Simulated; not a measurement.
**C2H2B (charge −1): single-point calculation**

The run: single-point calculation of C2H2B, charge −1. Method and program: RKS wB97M-V/def2-TZVPPD.

The geometry comes from this level: PBE0-D4/def2-TZVPD.

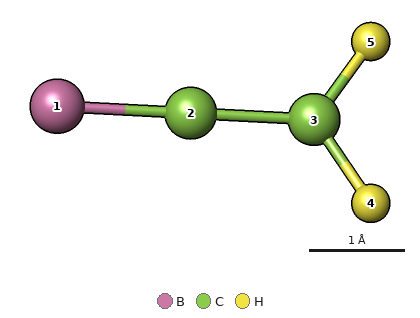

Fig. 1: The input geometry (ball-and-stick view, seen at a tilt; atoms are numbered from 1 in the order of the input). Bond lengths as drawn: B–C 1.43 Å, C–C 1.32 Å and C–H 1.10 Å.

Results in brief:

- outcome: converged
- total energy: −2778.8511 eV
- SCF solution under orbital rotations: stable
- hardware: 2 threads of Arm Neoverse V1, 23 GiB of memory available, shared host
- wall time: 4.7 s (CPU time 9.1 s)
- peak memory: 0.25 GiB

The input:
```yaml
crystal:
  periodic: [false, false, false]
  atoms:
    - {symbol: B, position_ang: [-2.106270, -1.086976, 0.447037]}
    - {symbol: C, position_ang: [-0.857976, -0.403651, 0.350277]}
    - {symbol: C, position_ang: [0.295651, 0.228137, 0.260837]}
    - {symbol: H, position_ang: [1.253068, -0.281923, 0.078221]}
    - {symbol: H, position_ang: [0.398192, 1.318799, 0.361286]}
basis:
  gaussian: {orbitals: "def2-TZVPPD.json"}
total_charge: -1
hamiltonian: {xc: {name: wB97M-V}}
```

Command:
```bash
dft run in.yaml --threads 2 --pin off --events-out ev --progress --plain --max-ram 4352MiB
```

The program's output:
```
Functional definition: wB97M-V
  name "wB97M-V"
  cite "Mardirossian & Head-Gordon, J. Chem. Phys. 144, 214110 (2016) doi:10.1063/1.4952647"
  cite "Becke, J. Chem. Phys. 107, 8554 (1997) doi:10.1063/1.475007"
  cite "Vydrov & Van Voorhis, J. Chem. Phys. 133, 244103 (2010) doi:10.1063/1.3521275"
  # Of w^i u^j: cxij and so on, Table III.
  parameter omega = 0.3/bohr
  parameter cx = 0.15
  parameter cx01 = 1.007
  parameter cx10 = 0.259
  parameter css00 = 0.443
  parameter css04 = -1.437
  parameter css10 = -4.535
  parameter css20 = -3.390
  parameter css43 = 4.278
  parameter cos00 = 1.000
  parameter cos10 = 1.358
  parameter cos20 = 2.924
  parameter cos21 = -8.812
  parameter cos60 = -1.390
  parameter cos61 = 9.142
  parameter b = 6.0
  parameter c = 0.01
  gx(w, u) = 1 - cx + cx01*u + cx10*w
  gss(w, u) = css00 + css04*u^4 + css10*w + css20*w^2 + css43*w^4*u^3
  gos(w, u) = cos00 + cos10*w + (cos20 + cos21*u)*w^2 + (cos60 + cos61*u)*w^6
  exchange = spin_sum(e_x_unif_sr(omega)*gx(b97_w, b97_u_x)) + cx*exact_x_sr(omega) + exact_x_lr(omega)
  correlation = spin_sum(e_c_pw_mod_same_spin*gss(b97_w, b97_u_same))
      + integral(e_c_pw_mod_opposite_spin*gos(b97_w_opposite, b97_u_opposite)) + vv10(b, c)
631 factors; their error is unknown
207 factors; integrals over basis functions are off by at most 2.7e-5 eV
mean field evaluation 1: about -2777.3238 eV, gradient 2.0e1 eV
mean field evaluation 2: about -2777.8112 eV, gradient 2.0e1 eV
mean field evaluation 4: about -2778.8488 eV, gradient 1.0e0 eV
mean field evaluation 8: about -2778.8508 eV, gradient 4.1e-1 eV
mean field evaluation 16: about -2778.8510 eV, gradient 4.8e-5 eV
mean field -2778.85103046 eV, -102.1208917963 hartree, gradient 4.8e-5 eV, S^2 0.000000; 0 other end points of the search recorded, 0 dependent functions left out
reference -2778.85108207 eV, -102.1208936931 hartree; 10, 10 occupied and 135, 135 virtual orbitals, 631 factors
Total energy: -2778.85108207 eV, -102.1208936931 hartree
```
